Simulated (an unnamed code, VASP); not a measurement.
# YSi2Ir2 in two plane-wave programs

One calculation is typed for both programs; each brings its own data sets and cutoff. How far apart do they land? The cell comes out of the VASP series on this material, whose earlier steps may have relaxed, scaled or displaced it; both programs get it as it stands.

Method: plane waves, with VASP 6.6.1 beside it; relaxation of cell and atoms at PBE, in the unnamed code.

**1. The starting structure**

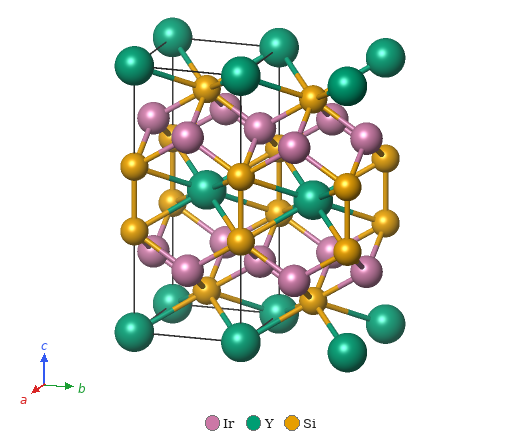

Start, viewed slightly off an axis; iridium pink, yttrium teal, silicon orange. 1×2×1 cells are drawn. This picture shows the conventional cell, with its axes. Some periodic images of atoms are drawn too.

Coordinates:

```cif
data_structure
_symmetry_space_group_name_H-M 'P 1'
_symmetry_Int_Tables_number 1
_cell_length_a 5.7604
_cell_length_b 5.7604
_cell_length_c 5.7604
_cell_angle_alpha 138.496
_cell_angle_beta 138.496
_cell_angle_gamma 60.144
_cell_volume 83.07
loop_
_atom_site_label
_atom_site_type_symbol
_atom_site_fract_x
_atom_site_fract_y
_atom_site_fract_z
_atom_site_occupancy
Ir1 Ir 0.25000 0.75000 0.50000 1
Ir2 Ir 0.75000 0.25000 0.50000 1
Y3 Y 0.00000 0.00000 0.00000 1
Si4 Si 0.37861 0.37861 0.00000 1
Si5 Si 0.62139 0.62139 0.00000 1
```

**2. VASP: relaxation of cell and atoms, PBE**

The relaxed volume is the usual yardstick between codes: its relative difference is about their pressure difference at one cell divided by the bulk modulus.

Lines of VASP's logs that name or quote its potential files are left out.

INCAR

```
SYSTEM = YSi2Ir2
PREC = Accurate
ENCUT = 450
EDIFF = 1E-06
NELM = 100
ISMEAR = 1
SIGMA = 0.15
LREAL = .FALSE.
ALGO = Normal
GGA = PE
NBANDS = 24
LASPH = .TRUE.
LORBIT = 11
LWAVE = .FALSE.
LCHARG = .FALSE.
KPAR = 8
IBRION = 2
NSW = 50
ISIF = 3
EDIFFG = -0.006
```

POSCAR

```
YSi2Ir2
1.0
   -2.0410364061      2.0410364061      4.9850557358
    2.0410364061     -2.0410364061      4.9850557358
    2.0410364061      2.0410364061     -4.9850557358
Ir Y Si
2 1 2
Direct
    0.2500000000      0.7500000000      0.5000000000
    0.7500000000      0.2500000000      0.5000000000
    0.0000000000      0.0000000000      0.0000000000
    0.3786116947      0.3786116947      0.0000000000
    0.6213883053      0.6213883053      0.0000000000
```

KPOINTS

```
Automatic mesh
0
Gamma
10 10 10
0 0 0
```

PAW data sets: Ir, Y_sv and Si (PBE family, release 64).

Command:

```bash
> mpirun -np 8 vasp_std
```

Numbers of over 12 decimals in the logs are rounded to 6 here.

Output:

```text
[banner, memory and clock lines left out]
running    8 mpi-ranks, on    1 nodes
 distrk:  each k-point on    1 cores,    8 groups
 distr:  one band on    1 cores,    1 groups

 POSCAR found type information on POSCAR IrY Si
 POSCAR found :  3 types and       5 ions
|                                                                             |
|           W    W    AA    RRRRR   N    N  II  N    N   GGGG   !!!           |
|           W    W   A  A   R    R  NN   N  II  NN   N  G    G  !!!           |
|           W    W  A    A  R    R  N N  N  II  N N  N  G       !!!           |
|           W WW W  AAAAAA  RRRRR   N  N N  II  N  N N  G  GGG   !            |
|           WW  WW  A    A  R   R   N   NN  II  N   NN  G    G                |
|           W    W  A    A  R    R  N    N  II  N    N   GGGG   !!!           |
|                                                                             |
|     For optimal performance we recommend to set                             |
|       NCORE = 2 up to number-of-cores-per-socket                            |
|     NCORE specifies how many cores store one orbital (NPAR=cpu/NCORE).      |
|     This setting can greatly improve the performance of VASP for DFT.       |
|     The default, NCORE=1 might be grossly inefficient on modern             |
|     multi-core architectures or massively parallel machines. Do your        |
|     Unfortunately you need to use the default for GW and RPA                |
|     calculations (for HF NCORE is supported but not extensively tested      |
|     yet).                                                                   |
|                                                                             |

 LDA part: xc-table for (Slater+PW92), standard interpolation
 POSCAR, INCAR and KPOINTS ok, starting setup
 FFT: planning ... GRIDC
 FFT: planning ... GRID_SOFT
 FFT: planning ... GRID
 WAVECAR not read
 entering main loop
       N       E                     dE             d eps       ncg     rms          rms(c)
DAV:   1     0.239771499489E+03    0.23977E+03   -0.15347E+04  4896   0.130E+03
DAV:   2    -0.221751799708E+02   -0.26195E+03   -0.25080E+03  4912   0.368E+02
DAV:   3    -0.419335336659E+02   -0.19758E+02   -0.19347E+02  7176   0.833E+01
DAV:   4    -0.426895337488E+02   -0.75600E+00   -0.75438E+00  7752   0.177E+01
DAV:   5    -0.427036722766E+02   -0.14139E-01   -0.14135E-01  7024   0.191E+00    0.356E+01
DAV:   6    -0.408148503682E+02    0.18888E+01   -0.83251E+00  8040   0.238E+01    0.185E+01
DAV:   7    -0.405224752404E+02    0.29238E+00   -0.23080E+00  7808   0.103E+01    0.121E+01
DAV:   8    -0.404384868965E+02    0.83988E-01   -0.61757E-01  7688   0.687E+00    0.262E+00
DAV:   9    -0.404278606618E+02    0.10626E-01   -0.69563E-02  6232   0.164E+00    0.521E-01
DAV:  10    -0.404276623969E+02    0.19826E-03   -0.75220E-03  7280   0.706E-01    0.182E-01
DAV:  11    -0.404276090534E+02    0.53344E-04   -0.63539E-04  7520   0.192E-01    0.112E-01
DAV:  12    -0.404276114245E+02   -0.23711E-05   -0.62210E-05  6952   0.652E-02    0.203E-02
DAV:  13    -0.404276105301E+02    0.89444E-06   -0.71401E-06  6872   0.193E-02
   1 F= -.40427611E+02 E0= -.40426797E+02  d E =-.404276E+02
 curvature:   0.00 expect dE= 0.000E+00 dE for cont linesearch  0.000E+00
 trial: gam= 0.00000 g(F)=  0.730E-06 g(S)=  0.100E-04 ort = 0.000E+00 (trialstep = 0.100E+01)
 search vector abs. value=  0.108E-04
 reached required accuracy - stopping structural energy minimisation
```

OUTCAR, selected parts (step 2):

```text
ion  position               nearest neighbor table
   1  0.250  0.750  0.500-   4 2.41   5 2.41   4 2.41   5 2.41   2 2.89   2 2.89   2 2.89   2 2.89
                             3 3.22   3 3.22   3 3.22   3 3.22
   2  0.750  0.250  0.500-   4 2.41   5 2.41   4 2.41   5 2.41   1 2.89   1 2.89   1 2.89   1 2.89
                             3 3.22   3 3.22   3 3.22   3 3.22
   3  0.000  0.000  0.000-   5 3.13   5 3.13   5 3.13   4 3.13   5 3.13   4 3.13   4 3.13   4 3.13
                             1 3.22   2 3.22   2 3.22   1 3.22   2 3.22   1 3.22   1 3.22   2 3.22
   4  0.379  0.379  0.000-   1 2.41   2 2.41   1 2.41   2 2.41   5 2.42   3 3.13   3 3.13   3 3.13
                             3 3.13
   5  0.621  0.621  0.000-   1 2.41   2 2.41   1 2.41   2 2.41   4 2.42   3 3.13   3 3.13   3 3.13
                             3 3.13

  LATTYP: Found a body centered tetragonal cell.
 ALAT       =     4.0820728122
 C/A-ratio  =     2.4424139231

 Subroutine GETGRP returns: Found 16 space group operations
 (whereof 16 operations were pure point group operations)

The static configuration has the point symmetry D_4h.

 Found    102 irreducible k-points:

   k-points           NKPTS =    102   k-points in BZ     NKDIM =    102   number of bands    NBANDS=     24

   dimension x,y,z NGX =    40 NGY =   40 NGZ =   40
   dimension x,y,z NGXF=    80 NGYF=   80 NGZF=   80

   ENCUT  =  450.0 eV  33.07 Ry    5.75 a.u.   9.96  9.96  9.96*2*pi/ulx,y,z

   NELECT =      37.0000    total number of electrons

 k-points in reciprocal lattice and weights: Automatic mesh
   0.00000000  0.00000000  0.00000000       0.001
   0.10000000 -0.00000000  0.00000000       0.008
   0.20000000 -0.00000000  0.00000000       0.008
   0.30000000 -0.00000000  0.00000000       0.008
   0.40000000 -0.00000000  0.00000000       0.008
   0.50000000 -0.00000000  0.00000000       0.004
   0.10000000  0.10000000  0.00000000       0.008
   0.20000000  0.10000000  0.00000000       0.016
   0.30000000  0.10000000  0.00000000       0.016
[...]
-0.40000000 -0.40000000  0.40000000       0.002
   0.50000000  0.50000000  0.50000000       0.001

 average (electrostatic) potential at core
       1 -50.4707       2 -50.4707       3 -32.5087       4 -81.3408       5 -81.3408

 E-fermi :   8.2182

 k-point     1 :       0.0000    0.0000    0.0000
  band No.  band energies     occupation
    ...
     15       6.1039      2.00000
     16       7.1005      2.00000
     17       7.1005      2.00000
     18       7.1119      2.00000
     19       7.6009      2.00000
     20       8.8454     -0.00000
     21      10.4678     -0.00000
     22      10.4678     -0.00000
     23      10.8016     -0.00000
     24      11.7826      0.00000

 k-point     2 :       0.1000   -0.0000    0.0000
  band No.  band energies     occupation
    ...
     15       6.1721      2.00000
     16       6.9171      2.00000
     17       6.9840      2.00000
     18       7.0284      2.00000
     19       7.6258      2.00000
     20       8.9567     -0.00000
     21       9.8211     -0.00000
     22      10.2769     -0.00000
     23      11.6324      0.00000
     24      12.0409      0.00000

 k-point     3 :       0.2000   -0.0000    0.0000
  band No.  band energies     occupation
    ...
     15       6.3497      2.00000
     16       6.4787      2.00000
     17       6.6073      2.00000
     18       6.8800      2.00000
     19       7.7424      2.00007
     20       8.9171     -0.00000
     21       9.5826     -0.00000
     22      10.1870     -0.00000
     23      12.3703      0.00000
     24      12.7040      0.00000

  Total        0.0219646      0.0219646      0.0086038      0.0000000     -0.0000000      0.0000000
  in kB        0.4236454      0.4236454      0.1659476      0.0000000     -0.0000000      0.0000000
  external PRESSURE =       0.3377461 kB  Pullay stress =       0.0000000 kB

  energy-cutoff  :      450.00
  volume of cell :       83.07
      direct lattice vectors                 reciprocal lattice vectors
    -2.041036406  2.041036406  4.985055736     0.000000000  0.244973582  0.100299781
     2.041036406 -2.041036406  4.985055736     0.244973582  0.000000000  0.100299781
     2.041036406  2.041036406 -4.985055736     0.244973582  0.244973582  0.000000000

 POSITION                                       TOTAL-FORCE (eV/Angst)
 -----------------------------------------------------------------------------------
      2.04104      0.00000      2.49253        -0.000000     -0.000000      0.000000
      0.00000      2.04104      2.49253        -0.000000     -0.000000      0.000000
      0.00000      0.00000      0.00000        -0.000000     -0.000000      0.000000
      0.00000      0.00000      3.77480         0.000000      0.000000      0.002751
      0.00000      0.00000      6.19531        -0.000000     -0.000000     -0.002751
 -----------------------------------------------------------------------------------
    total drift:                               -0.000000     -0.000000     -0.000000

  FREE ENERGIE OF THE ION-ELECTRON SYSTEM (eV)
  ---------------------------------------------------
  free  energy   TOTEN  =       -40.4276105301 eV

  energy  without entropy=      -40.4251706599  energy(sigma->0) =      -40.42679724

 reached required accuracy - stopping structural energy minimisation

 total charge
# of ion       s       p       d       f       tot
--------------------------------------------------
    1        0.660   0.712   7.186   0.000   8.559
    2        0.660   0.712   7.186   0.000   8.559
    3        2.165   6.346   0.970   0.045   9.525
    4        0.730   0.916   0.000   0.000   1.646
    5        0.730   0.916   0.000   0.000   1.646
--------------------------------------------------
tot          4.946   9.602  15.343   0.045  29.935

[... 3 further parts left out ...]
```

CONTCAR:

```
YSi2Ir2
   1.00000000000000
    -2.0410364060999999    2.0410364060999999    4.9850557357999996
     2.0410364060999999   -2.0410364060999999    4.9850557357999996
     2.0410364060999999    2.0410364060999999   -4.9850557357999996
  Ir              Y               Si
     2     1     2
Direct
     0.2500000000000000    0.7500000000000000    0.5000000000000000
     0.7500000000000000    0.2500000000000000    0.5000000000000000
     0.0000000000000000    0.0000000000000000    0.0000000000000000
     0.3786116946999982    0.3786116946999982    0.0000000000000000
     0.6213883053000018    0.6213883053000018    0.0000000000000000
```

**3. The unnamed code: relaxation of cell and atoms, PBE**

The unnamed code runs on its default PAW (the set named soft_2) files.

The same cell, functional, mesh and smearing now go to the unnamed code, which takes its cutoff from its data sets.

input.yaml

```yaml
crystal:
  lattice:
    - [-2.0410364061, 2.0410364061, 4.9850557358]
    - [2.0410364061, -2.0410364061, 4.9850557358]
    - [2.0410364061, 2.0410364061, -4.9850557358]
  atoms:
    - { symbol: Ir, position: [0.25, 0.75, 0.5] }
    - { symbol: Ir, position: [0.75, 0.25, 0.5] }
    - { symbol: "Y", position: [0.0, 0.0, 0.0] }
    - { symbol: Si, position: [0.3786116947, 0.3786116947, 0.0] }
    - { symbol: Si, position: [0.6213883053, 0.6213883053, 0.0] }
hamiltonian:
  xc: pbe
  pseudopotentials: { kind: paw }
kpoints:
  mp_grid: { grid: [10, 10, 10] }
scf:
  occupations: { method: methfessel_paxton, width: 0.15 }
relax:
  f_tol: 0.01
  max_steps: 60
  cell: { stress_tol: 0.05 }
output:
  forces: true
  stress: true
```

Command:

```bash
> dft run input.yaml --threads 4 --pin off --max-ram 9216MiB --backend cpu --events-out ev --progress --plain --runs-dir out
```

Output:

```text
Engine: dft, aarch64-unknown-linux-gnu
Pseudopotentials: kind: paw
Pseudopotential: Ir, paw, valence charge 17, recommended cutoff 420 eV (normal), Ir.paw
Pseudopotential: Y, paw, valence charge 11, recommended cutoff 420 eV (normal), Y.paw
Pseudopotential: Si, paw, valence charge 4, recommended cutoff 420 eV (normal), Si.paw
Functional definition: PBE
  parameter kappa = 0.804
  parameter beta = 0.066725
  exchange = pbe_x(kappa = kappa, mu = beta*pi^2/3)
  correlation = pbe_c(beta = beta)
Crystal: 5 atoms, lattice volume = 83.068 Å³
Basis set: ecut = 420 eV, 1653 PW (Γ), exchange–correlation on 80×80×80 points (8 copies of the dense FFT grid, shifted against one another)
Bands: 32, of which v1, the nominal top of the filled ones, is band 27 counted from 1 (26 counted from 0)
Symmetry: 16 space group operations
Space group: I4/mmm (ITA 139), of the structure as read, at distance tolerance 4.4e-5 Å
k-points: 102 of 1000
Non-local potential: Ir, projectors of the file, l = 0: 3, l = 1: 2, l = 2: 2, l = 3: 1
Non-local potential: Y, projectors of the file, l = 0: 3, l = 1: 2, l = 2: 2, l = 3: 1
Non-local potential: Si, projectors of the file, l = 0: 2, l = 1: 2, l = 2: 2
PAW form: soft (Blöchl's): semilocal exchange-correlation on the pseudo side does not see the compensation charge
PAW one-centre angular grid: Ir, 590 points (default); XC on 64 Gauss nodes
PAW one-centre angular grid: Y, 590 points (default); XC on 64 Gauss nodes
PAW one-centre angular grid: Si, 110 points (default); XC on 64 Gauss nodes
Initial density: superposition of atomic densities (neutral atoms: chi_scale 0, normalization atom), corrected by the library's trained network
Initial wavefunctions: pseudopotential atomic-orbital guess
Functional: x = pbe(κ = 0.804, μ = 0.219515), c = pbe(β = 0.066725)
SCF iter   1: F=—  HF=-28996.322457 eV  |F-HF|=—  |Δ(HF+E_count)|=         —  Δρ=2.70e-3  dr2=4.63e-3  ethr=1.77e-3  ⟨swp⟩=5.2  Hψ=12756  notcnv=0
preconditioner: auto → Kerker (q_TF=auto, 2.531 Å⁻¹)  [metal: Δε(μ)=0.002 eV  Ē_g=9.877 eV  σ=0.150 eV  W_gap=0.01  n_scr=32 (ndim 8)  ℏωp=24.1 eV  f_vac=0.000  D(μ)=2.10/eV (n_scr^D=10)]
SCF iter   2: F=—  HF=-28996.323355 eV  |F-HF|=—  |Δ(HF+E_count)|=   8.98e-4  S|Δr|=    0.00e0  Δρ=1.44e-3  dr2=1.23e-3  ethr=8.74e-6  ⟨swp⟩=2.1  Hψ=5644  notcnv=0
SCF iter   3: F=—  HF=-28996.323408 eV  |F-HF|=—  |Δ(HF+E_count)|=   5.28e-5  S|Δr|=    0.00e0  Δρ=3.17e-4  dr2=1.32e-4  ethr=2.32e-6  ⟨swp⟩=2.4  Hψ=4671  notcnv=0
SCF iter   4: F=—  HF=-28996.323380 eV  |F-HF|=—  |Δ(HF+E_count)|=   2.81e-5  S|Δr|=    0.00e0  Δρ=9.08e-5  dr2=1.38e-5  ethr=2.49e-7  ⟨swp⟩=2.1  Hψ=4505  notcnv=0
SCF iter   5: F=—  HF=-28996.323373 eV  |F-HF|=—  |Δ(HF+E_count)|=   6.77e-6  S|Δr|=    0.00e0  Δρ=1.80e-5  dr2=4.94e-7  ethr=2.60e-8  ⟨swp⟩=2.0  Hψ=4800  notcnv=0
SCF iter   6: F=-28996.323373 eV  HF=-28996.323373 eV  |F-HF|=1.12e-8  |Δ(HF+E_count)|=   2.45e-8  S|Δr|=    0.00e0  Δρ=4.18e-6  dr2=1.91e-8  ethr=1.89e-10  ⟨swp⟩=4.0  Hψ=10396  notcnv=0
SCF 1 converged in 6 iterations: F = -28996.323373 eV  dr2 = 1.91e-8
  greatest PAW one-centre occupation: 1.000 electrons in one spin orbital (limit 2), on the Ir atom at site 1 (counted from 0), in its partial waves of l = 0
relax step   1: F+E_penalty+E_count = -28996.32337324 eV  Δ(F+E_penalty+E_count) = +0.000e0 eV  max|allowed force component| = 4.566e-2 eV/Å  Δτ_max = 0.0000 Å  P = -0.087 GPa  Ω = 83.068 Å³  (6 SCF iters, dr2 threshold 1.00e-7 eV, accepted)
[...]
relax step   2: F+E_penalty+E_count = -28996.32348795 eV  Δ(F+E_penalty+E_count) = -1.147e-4 eV  max|allowed force component| = 1.709e-2 eV/Å  Δτ_max = 0.0010 Å  P = +0.049 GPa  Ω = 83.028 Å³  energy of the carried Pulay correction = +1.033e-5 eV  (3 SCF iters, dr2 threshold 1.30e-7 eV, accepted)
[...]
relax step   3: F+E_penalty+E_count = -28996.32349348 eV  Δ(F+E_penalty+E_count) = -5.522e-6 eV  max|allowed force component| = 5.793e-3 eV/Å  Δτ_max = 0.0012 Å  P = -0.018 GPa  Ω = 83.075 Å³  energy of the carried Pulay correction = -1.945e-6 eV  (4 SCF iters, dr2 threshold 1.83e-8 eV, accepted)
[...]
relax step   4: F+E_penalty+E_count = -28996.32349376 eV  Δ(F+E_penalty+E_count) = -2.874e-7 eV  max|allowed force component| = 5.800e-3 eV/Å  Δτ_max = 0.0000 Å  P = -0.018 GPa  Ω = 83.075 Å³  stress off target by 2.34e-2 GPa  SCF on the basis re-selected at this cell (its energy is not comparable with the rows above)  (4 SCF iters)
basis re-selected at this cell: Δ(F+E_penalty+E_count) = -2.874e-7 eV, ΔP = -0.000 GPa vs the last step (what re-selecting the basis moved, of the pressure what is left beyond the Pulay correction that the steps carried, after the strain that the cell walked since its last selection, with what the two solves' SCF thresholds leave and, on support functions, any second-order correction that the steps lacked; it is no m [...]
SCF converged after 4 iterations
Stability not checked: this state was not tested for a lower state beside it, because cold or Methfessel-Paxton smearing, or corrected tetrahedra, fill the levels in a way that the test cannot read (fill_not_monotonic; see scf.lower_state_search)
Free energy (F): -28996.323494 eV
Harris-Foulkes:  -28996.323494 eV  (|F-HF|=2.18e-11)
Internal energy: -28996.321026 eV  (E = F + TS)
E sigma→0 (E₀):  -28996.322877 eV
Entropy (-TS):   -0.002468 eV (-0.494 meV/atom)
Fermi energy:    16.154536 eV
--- Per-component energies (eV) ---
  E_band       = -452.834324
  E_kinetic    = 1641.551642
  E_local      = -4391.286755  (includes V_loc(G=0)·N_el)
  E_nonlocal   = 244.090620
  E_hartree    = 1737.622264
  E_xc         = -825.021285
  E_vxc        = -900.003718  (∫ρ·V_xc dr)
  E_paw        = -22297.943667  (= ΣΔE_a)
  E_vpaw       = -522.430679  (= ΣTr[D̂ρ^β])
  E_aug_tail   = 0.000153  (compensation charges beyond the density's cutoff)
  E_ewald      = -5105.333998
  E_smearing   = -0.002468  (= −TS)
  E_closure    = -0.000000  (closes the sum)
  Σ components = -28996.323494   (vs F -28996.323494, Δ=0.00e0)
--- Forces (eV/Å), atoms counted from 1 ---
  atom   1  Ir     0.00000000    -0.00000000     0.00000000
  atom   2  Ir     0.00000000    -0.00000000     0.00000000
  atom   3  Y      0.00000000     0.00000000    -0.00000000
  atom   4  Si     0.00000000     0.00000000     0.00580049
  atom   5  Si     0.00000000     0.00000000    -0.00580049
  max |Σ_I F_I| component: 3.73e-17 eV/Å
--- Stress (GPa, compression-positive) ---
       -0.023414      -0.000000       0.000000
       -0.000000      -0.023414       0.000000
        0.000000       0.000000      -0.006704
  P = ⅓ Tr σ = -0.0178 GPa (-0.178 kbar)
--- Relaxed structure (3 steps of the walk, 3 accepted, 1 SCFs on fresh bases) ---
  F+E_penalty+E_count = -28996.32349376 eV   max|allowed force component| = 5.800e-3 eV/Å   (the final SCF, on the basis selected at the relaxed cell)
  cell:  # Å, volume = 83.0751 Å³
    - [-2.040494, 2.040494, 4.988157]
    - [2.040494, -2.040494, 4.988157]
    - [2.040494, 2.040494, -4.988157]
  atoms:
    - { symbol: Ir, position: [0.250000, 0.75, 0.5] }
    - { symbol: Ir, position: [0.75, 0.250000, 0.5] }
    - { symbol: Y, position: [0, 0, 0] }
    - { symbol: Si, position: [0.378390, 0.378390, 0] }
    - { symbol: Si, position: [0.621610, 0.621610, 0] }
```

Elapsed: 14 s, on 4 threads of Arm Neoverse V1, shared host; peak memory 0.57 GiB.

**4. Side by side**

Known differences besides the PAW data sets themselves: both relaxations stop at a tolerance, which leaves soft axes loose, and VASP keeps its plane-wave basis; the data sets hold 53 valence electrons in the unnamed code (default PAW (the set named soft_2) files) and 37 in VASP; the cutoff is 420 eV in the unnamed code and 450 eV in VASP; the unnamed code adds a Pulay correction to the stress that steers its cell, VASP none. Total energies have different zeros and are not compared.

The two programs side by side:

| quantity | unnamed code | VASP | difference |
| --- | --- | --- | --- |
| volume (Å³) | 83.08 | 83.07 | +0.01 % |
| edge a after relaxation, in the typed setting (Å) | 5.763 | 5.760 | +0.04 % |

The walks stopped with -0.02 GPa left in the unnamed code and 0.03 GPa in VASP; each walk ends within a tolerance, so the volume difference is uncertain by about these residues over the bulk modulus, most in soft cells.

**5. What came out**

- difference in edge a after relaxation, in the typed setting (relaxation of cell and atoms, PBE): 0.040 %

The difference in edge a after relaxation, in the typed setting is 0.040 % (relaxation of cell and atoms, PBE), within the 1.2 % picked in this series as the mark of a large difference, as far as the stopping tolerances let one tell. Differences of this kind measure data sets and numerical settings, not the functional's error against experiment.

[Lines on the potential files, build, host, timing and source positions are cut from VASP's logs without a mark.]

[Logs are printed without paths, hosts, clocks, repeated set-up lines and the standing remarks that a program may print on its own settings, such as how far it seeks lower states.]

[Hosts, paths, dates, database ids (printed as entryN), source tags and the programs' standing remarks are cut or masked in the printed files.]
